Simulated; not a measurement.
**GaN (P6_3mc):Sc_Ga, thermodynamic levels from a 72-atom cell**

Aim: at which Fermi levels does Sc_Ga in GaN (P6_3mc) change its charge? The model is a cell of 72 host atoms with 1 Ga taken out and 1 Sc put in.

Program: an electronic-structure code. Level of theory: place-levels on r2SCAN runs: charge-transition levels and formation energies with image-charge correction and potential alignment at the atomic sites; PAW set soft_1. Results are calculated unless marked as measured.

The experiments to compare with:

“Vacancy defect in bulk and at (10overline10) surface of GaN: A combined first-principles theoretical and experimental analysis” (2017, arxiv:1710.05670) quotes from earlier work for GaN, wurtzite (bulk w-GaN, literature, 300 K): band gap (direct gap at Gamma) 3.4 eV [Rounded room-temperature literature value quoted in passing in the theory part].

### Step 1. Set-up

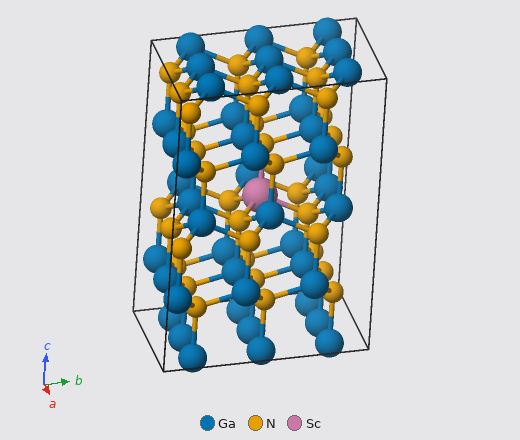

Start, viewed slightly off an axis; gallium blue, nitrogen orange, scandium pink. Some periodic images of atoms are drawn too.

The cell holds 72 atoms: 35 Ga, 36 N and 1 Sc. Its edges and angles: a = 9.550 Å, b = 9.550 Å, c = 10.368 Å, α = 90.0°, β = 90.0°, γ = 120.0°. It derives from GaN (space group P6_3mc). Nearest the centre at fractional (0.444, 0.556, 0.500): Sc34 at 0.00 Å, N11 at 1.95 Å, N43 at 1.95 Å, N35 at 1.95 Å, N40 at 1.95 Å, Ga9 at 3.18 Å, Ga13 at 3.18 Å, Ga41 at 3.18 Å.

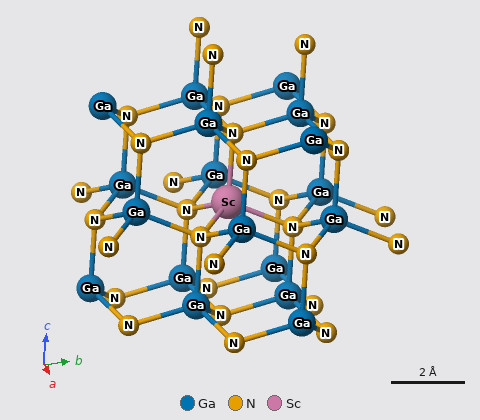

The atoms within 5 Å of the centre.

Coordinates:

```xyz
72
Lattice="9.5498 0.0000 0.0000 -4.7749 8.2704 0.0000 0.0000 0.0000 10.3677" Properties=species:S:1:pos:R:3 pbc="T T T"
Ga    1.5916    0.9189    2.5873
Ga    0.0000    1.8379    5.1792
N     1.5916    0.9189    4.5405
N     0.0000    1.8379    1.9486
Ga    1.5916    0.9189    7.7711
Ga    0.0000    1.8379   10.3630
N     1.5916    0.9189    9.7243
N     0.0000    1.8379    7.1324
Ga    0.0000    3.6757    2.5873
Ga   -1.5916    4.5947    5.1792
N     0.0000    3.6757    4.5405
N    -1.5916    4.5947    1.9486
Ga    0.0000    3.6757    7.7711
Ga   -1.5916    4.5947   10.3630
N     0.0000    3.6757    9.7243
N    -1.5916    4.5947    7.1324
Ga   -1.5916    6.4325    2.5873
Ga   -3.1833    7.3515    5.1792
N    -1.5916    6.4325    4.5405
N    -3.1833    7.3515    1.9486
Ga   -1.5916    6.4325    7.7711
Ga   -3.1833    7.3515   10.3630
N    -1.5916    6.4325    9.7243
N    -3.1833    7.3515    7.1324
Ga    4.7749    0.9189    2.5873
Ga    3.1833    1.8379    5.1792
N     4.7749    0.9189    4.5405
N     3.1833    1.8379    1.9486
Ga    4.7749    0.9189    7.7711
Ga    3.1833    1.8379   10.3630
N     4.7749    0.9189    9.7243
N     3.1833    1.8379    7.1324
Ga    3.1833    3.6757    2.5873
Sc    1.5916    4.5947    5.1792
N     3.1833    3.6757    4.5405
N     1.5916    4.5947    1.9486
Ga    3.1833    3.6757    7.7711
Ga    1.5916    4.5947   10.3630
N     3.1833    3.6757    9.7243
N     1.5916    4.5947    7.1324
Ga    1.5916    6.4325    2.5873
Ga    0.0000    7.3515    5.1792
N     1.5916    6.4325    4.5405
N     0.0000    7.3515    1.9486
Ga    1.5916    6.4325    7.7711
Ga    0.0000    7.3515   10.3630
N     1.5916    6.4325    9.7243
N     0.0000    7.3515    7.1324
Ga    7.9582    0.9189    2.5873
Ga    6.3665    1.8379    5.1792
N     7.9582    0.9189    4.5405
N     6.3665    1.8379    1.9486
Ga    7.9582    0.9189    7.7711
Ga    6.3665    1.8379   10.3630
N     7.9582    0.9189    9.7243
N     6.3665    1.8379    7.1324
Ga    6.3665    3.6757    2.5873
Ga    4.7749    4.5947    5.1792
N     6.3665    3.6757    4.5405
N     4.7749    4.5947    1.9486
Ga    6.3665    3.6757    7.7711
Ga    4.7749    4.5947   10.3630
N     6.3665    3.6757    9.7243
N     4.7749    4.5947    7.1324
Ga    4.7749    6.4325    2.5873
Ga    3.1833    7.3515    5.1792
N     4.7749    6.4325    4.5405
N     3.1833    7.3515    1.9486
Ga    4.7749    6.4325    7.7711
Ga    3.1833    7.3515   10.3630
N     4.7749    6.4325    9.7243
N     3.1833    7.3515    7.1324
```

Known beforehand: the electronic dielectric constant, (5.83, 5.83, 6.02), and the static one, (10.10, 10.10, 11.19), computed on the host (DFPT, PBEsol, on the r2SCAN cell), and a cell off the functional's own equilibrium shifts the ionic part.

The cell's shortest repeat is 9.5 Å.

### Step 2. The runs of each charge state

Levels follow from differences of total energies between charge states, each relaxed by itself.

Random displacements of about 0.05 Å break the site symmetry at the start, so that the relaxation can reach a distorted minimum if there is one. Forces are taken at one point at (¼, ¼, ¼). The cell holds 1 electron more than the neutral one, with a uniform background that keeps it neutral on the whole. The electron count is odd, so at least one spin is unpaired; this run locks the moment at 1 μB.

The sampling was tested on the host first: at the k-points planned (1x1x1 shifted 0.25 0.25 0.25) its energy lies -0.023 eV an atom from the dense-mesh value, a large miss, so this sampling is coarse for the host.

One state's input; the others differ in charge, spin, start and seed, and in occupations where the table says so.

File qm1_M1.relax/input.yaml:

```yaml
crystal:
  lattice:
    - [9.54981763, 0.0, 0.0]
    - [-4.77490882, 8.27038467, 0.0]
    - [0.0, 0.0, 10.36766323]
  atoms:
    - { symbol: Ga, position: [0.22222222, 0.11111111, 0.24955312] }
    - { symbol: Ga, position: [0.11111111, 0.22222222, 0.49955312] }
    - { symbol: "N", position: [0.22222222, 0.11111111, 0.43794688] }
    - { symbol: "N", position: [0.11111111, 0.22222222, 0.18794688] }
    - { symbol: Ga, position: [0.22222222, 0.11111111, 0.74955312] }
    - { symbol: Ga, position: [0.11111111, 0.22222222, 0.99955312] }
    - { symbol: "N", position: [0.22222222, 0.11111111, 0.93794688] }
    - { symbol: "N", position: [0.11111111, 0.22222222, 0.68794688] }
    - { symbol: Ga, position: [0.22222222, 0.44444444, 0.24955312] }
    - { symbol: Ga, position: [0.11111111, 0.55555556, 0.49955312] }
    - { symbol: "N", position: [0.22222222, 0.44444444, 0.43794688] }
    - { symbol: "N", position: [0.11111111, 0.55555556, 0.18794688] }
    - { symbol: Ga, position: [0.22222222, 0.44444444, 0.74955312] }
    - { symbol: Ga, position: [0.11111111, 0.55555556, 0.99955312] }
    - { symbol: "N", position: [0.22222222, 0.44444444, 0.93794688] }
    - { symbol: "N", position: [0.11111111, 0.55555556, 0.68794688] }
    - { symbol: Ga, position: [0.22222222, 0.77777778, 0.24955312] }
    - { symbol: Ga, position: [0.11111111, 0.88888889, 0.49955312] }
    - { symbol: "N", position: [0.22222222, 0.77777778, 0.43794688] }
    - { symbol: "N", position: [0.11111111, 0.88888889, 0.18794688] }
    - { symbol: Ga, position: [0.22222222, 0.77777778, 0.74955312] }
    - { symbol: Ga, position: [0.11111111, 0.88888889, 0.99955312] }
    - { symbol: "N", position: [0.22222222, 0.77777778, 0.93794688] }
    - { symbol: "N", position: [0.11111111, 0.88888889, 0.68794688] }
    - { symbol: Ga, position: [0.55555556, 0.11111111, 0.24955312] }
    - { symbol: Ga, position: [0.44444444, 0.22222222, 0.49955312] }
    - { symbol: "N", position: [0.55555556, 0.11111111, 0.43794688] }
    - { symbol: "N", position: [0.44444444, 0.22222222, 0.18794688] }
    - { symbol: Ga, position: [0.55555556, 0.11111111, 0.74955312] }
    - { symbol: Ga, position: [0.44444444, 0.22222222, 0.99955312] }
    - { symbol: "N", position: [0.55555556, 0.11111111, 0.93794688] }
    - { symbol: "N", position: [0.44444444, 0.22222222, 0.68794688] }
    - { symbol: Ga, position: [0.55555556, 0.44444444, 0.24955312] }
    - { symbol: Sc, position: [0.44444444, 0.55555556, 0.49955312], spin: 1.0 }
    - { symbol: "N", position: [0.55555556, 0.44444444, 0.43794688] }
    - { symbol: "N", position: [0.44444444, 0.55555556, 0.18794688] }
    - { symbol: Ga, position: [0.55555556, 0.44444444, 0.74955312] }
    - { symbol: Ga, position: [0.44444444, 0.55555556, 0.99955312] }
    - { symbol: "N", position: [0.55555556, 0.44444444, 0.93794688] }
    - { symbol: "N", position: [0.44444444, 0.55555556, 0.68794688] }
    - { symbol: Ga, position: [0.55555556, 0.77777778, 0.24955312] }
    - { symbol: Ga, position: [0.44444444, 0.88888889, 0.49955312] }
    - { symbol: "N", position: [0.55555556, 0.77777778, 0.43794688] }
    - { symbol: "N", position: [0.44444444, 0.88888889, 0.18794688] }
    - { symbol: Ga, position: [0.55555556, 0.77777778, 0.74955312] }
    - { symbol: Ga, position: [0.44444444, 0.88888889, 0.99955312] }
    - { symbol: "N", position: [0.55555556, 0.77777778, 0.93794688] }
    - { symbol: "N", position: [0.44444444, 0.88888889, 0.68794688] }
    - { symbol: Ga, position: [0.88888889, 0.11111111, 0.24955312] }
    - { symbol: Ga, position: [0.77777778, 0.22222222, 0.49955312] }
    - { symbol: "N", position: [0.88888889, 0.11111111, 0.43794688] }
    - { symbol: "N", position: [0.77777778, 0.22222222, 0.18794688] }
    - { symbol: Ga, position: [0.88888889, 0.11111111, 0.74955312] }
    - { symbol: Ga, position: [0.77777778, 0.22222222, 0.99955312] }
    - { symbol: "N", position: [0.88888889, 0.11111111, 0.93794688] }
    - { symbol: "N", position: [0.77777778, 0.22222222, 0.68794688] }
    - { symbol: Ga, position: [0.88888889, 0.44444444, 0.24955312] }
    - { symbol: Ga, position: [0.77777778, 0.55555556, 0.49955312] }
    - { symbol: "N", position: [0.88888889, 0.44444444, 0.43794688] }
    - { symbol: "N", position: [0.77777778, 0.55555556, 0.18794688] }
    - { symbol: Ga, position: [0.88888889, 0.44444444, 0.74955312] }
    - { symbol: Ga, position: [0.77777778, 0.55555556, 0.99955312] }
    - { symbol: "N", position: [0.88888889, 0.44444444, 0.93794688] }
    - { symbol: "N", position: [0.77777778, 0.55555556, 0.68794688] }
    - { symbol: Ga, position: [0.88888889, 0.77777778, 0.24955312] }
    - { symbol: Ga, position: [0.77777778, 0.88888889, 0.49955312] }
    - { symbol: "N", position: [0.88888889, 0.77777778, 0.43794688] }
    - { symbol: "N", position: [0.77777778, 0.88888889, 0.18794688] }
    - { symbol: Ga, position: [0.88888889, 0.77777778, 0.74955312] }
    - { symbol: Ga, position: [0.77777778, 0.88888889, 0.99955312] }
    - { symbol: "N", position: [0.88888889, 0.77777778, 0.93794688] }
    - { symbol: "N", position: [0.77777778, 0.88888889, 0.68794688] }
  host:
    repeats: [3, 3, 2]
    atoms:
      - { symbol: Ga, position: [0.66666667, 0.33333333, 0.49910624] }
      - { symbol: Ga, position: [0.33333333, 0.66666667, 0.99910624] }
      - { symbol: "N", position: [0.66666667, 0.33333333, 0.87589376] }
      - { symbol: "N", position: [0.33333333, 0.66666667, 0.37589376] }
total_charge: -1
basis:
  ecutwfc: 500
  xc_grid: 2
hamiltonian:
  xc: r2scan
  pseudopotentials: { kind: paw, paw: { folder: soft_1 } }
kpoints:
  mp_grid: { grid: [1, 1, 1], shift: [0.25, 0.25, 0.25] }
magnetization:
  spin_polarized: true
  initial_magnetization: 1
  spin_locking: { lock_magnetization: hard }
scf:
  occupations: { method: fixed }
  max_iter: 80
output:
  forces: true
  charged_corrections:
    epsilon: [5.83, 5.83, 6.02]
    static_epsilon: [10.1, 10.1, 11.19]
    defect_position: [0.444444, 0.555556, 0.499553]
relax:
  f_tol: 0.02
  max_steps: 80
  random_displacement: { amplitude: 0.05, seed: 3689 }
checkpoint:
  write: "../qm1_M1.relax.run"
  compress: false
  write_wavefunctions: true
  write_every: 100000
```

The run is started by

```sh
> dft run input.yaml --threads 4 --pin off --max-ram 15073MiB --backend cpu --events-out ev --progress --plain --runs-dir out
```

Defect states can disperse in a cell of this size, so the energy is taken again at a 2×2×2 shifted mesh, on the relaxed structure.

The run of this state that the levels use, under r2SCAN:

File qm1_M1.point/input.yaml:

```yaml
crystal:
  checkpoint: "../qm1_M1.relax.run"
  host: checkpoint
total_charge: -1
basis:
  ecutwfc: 500
  xc_grid: 2
hamiltonian:
  xc: r2scan
  pseudopotentials: { kind: paw, paw: { folder: soft_1 } }
kpoints:
  mp_grid: { grid: [2, 2, 2], shift: [0.5, 0.5, 0.5] }
magnetization:
  spin_polarized: true
  initial_magnetization: 1
  spin_locking: { lock_magnetization: hard }
scf:
  occupations: { method: fermi_dirac, width: 0.01 }
  max_iter: 80
output:
  forces: true
  eigenvalues: true
  charged_corrections:
    epsilon: [5.83, 5.83, 6.02]
    static_epsilon: [10.1, 10.1, 11.19]
    defect_position: [0.444444, 0.555556, 0.499553]
  eigenstates: { localisation: true }
  populations: true
  efg: {}
  band_densities: [{ bands: [v1, v1] }, { bands: [c1, c1] }]
  write_density: true
  write_potential: true
  volumetric_format: npy
checkpoint:
  read: "../qm1_M1.relax.run"
  write: "../qm1_M1.point.run"
  compress: false
  write_wavefunctions: false
  write_every: 100000
```

Relaxations under r2SCAN at one point at (¼, ¼, ¼); times on 4 threads of Arm Neoverse V1, shared host:

```csv
charge,moment (μB),occupations,outcome,steps,largest displacement against the far atoms (Å),time
−1,1,fixed,converged,5,0.11,8.2 min
0,0,fixed,converged,7,0.11,4.3 min
```

Single points under r2SCAN at a 2×2×2 shifted mesh; times on 4 threads of Arm Neoverse V1, shared host:

| charge | moment (μB) | occupations | outcome | time |
| --- | --- | --- | --- | --- |
| −1 | 1 | fermi-dirac | converged | 8.3 min |
| 0 | 0 | fermi-dirac | converged | 3.5 min |

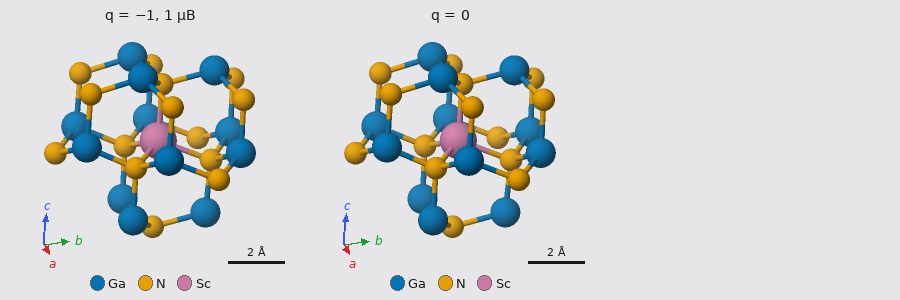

The structures near the centre after relaxation with r2SCAN, by charge.

Distances (Å) from Sc34 to the nearest atoms after relaxation with r2SCAN:

| charge | moment (μB) | 1. | 2. | 3. | 4. | 5. | 6. |
| --- | --- | --- | --- | --- | --- | --- | --- |
| −1 | 1 | N 2.05 | N 2.05 | N 2.05 | N 2.06 | N 3.17 | Ga 3.18 |
| 0 | 0 | N 2.04 | N 2.05 | N 2.05 | N 2.07 | N 3.18 | Ga 3.19 |

(Part 1 of 2 ends here.)

[Logs are printed without paths, hosts, clocks, repeated set-up lines and the standing remarks that a program may print on its own settings, such as how far it seeks lower states.]

[Hosts, paths, dates, database ids (printed as entryN), source tags and the programs' standing remarks are cut or masked in the printed files.]

[Where a table of states has a column of steps, it counts the stored structures, which are thinned; the runs took as many ionic steps or more.]

[A defect's name tells the site on which it was built; relaxed atoms can leave that site.]

[For some hosts the program warned that the k-mesh of the response run may be too coarse for force constants and the static dielectric constant; such warnings are not shown here.]
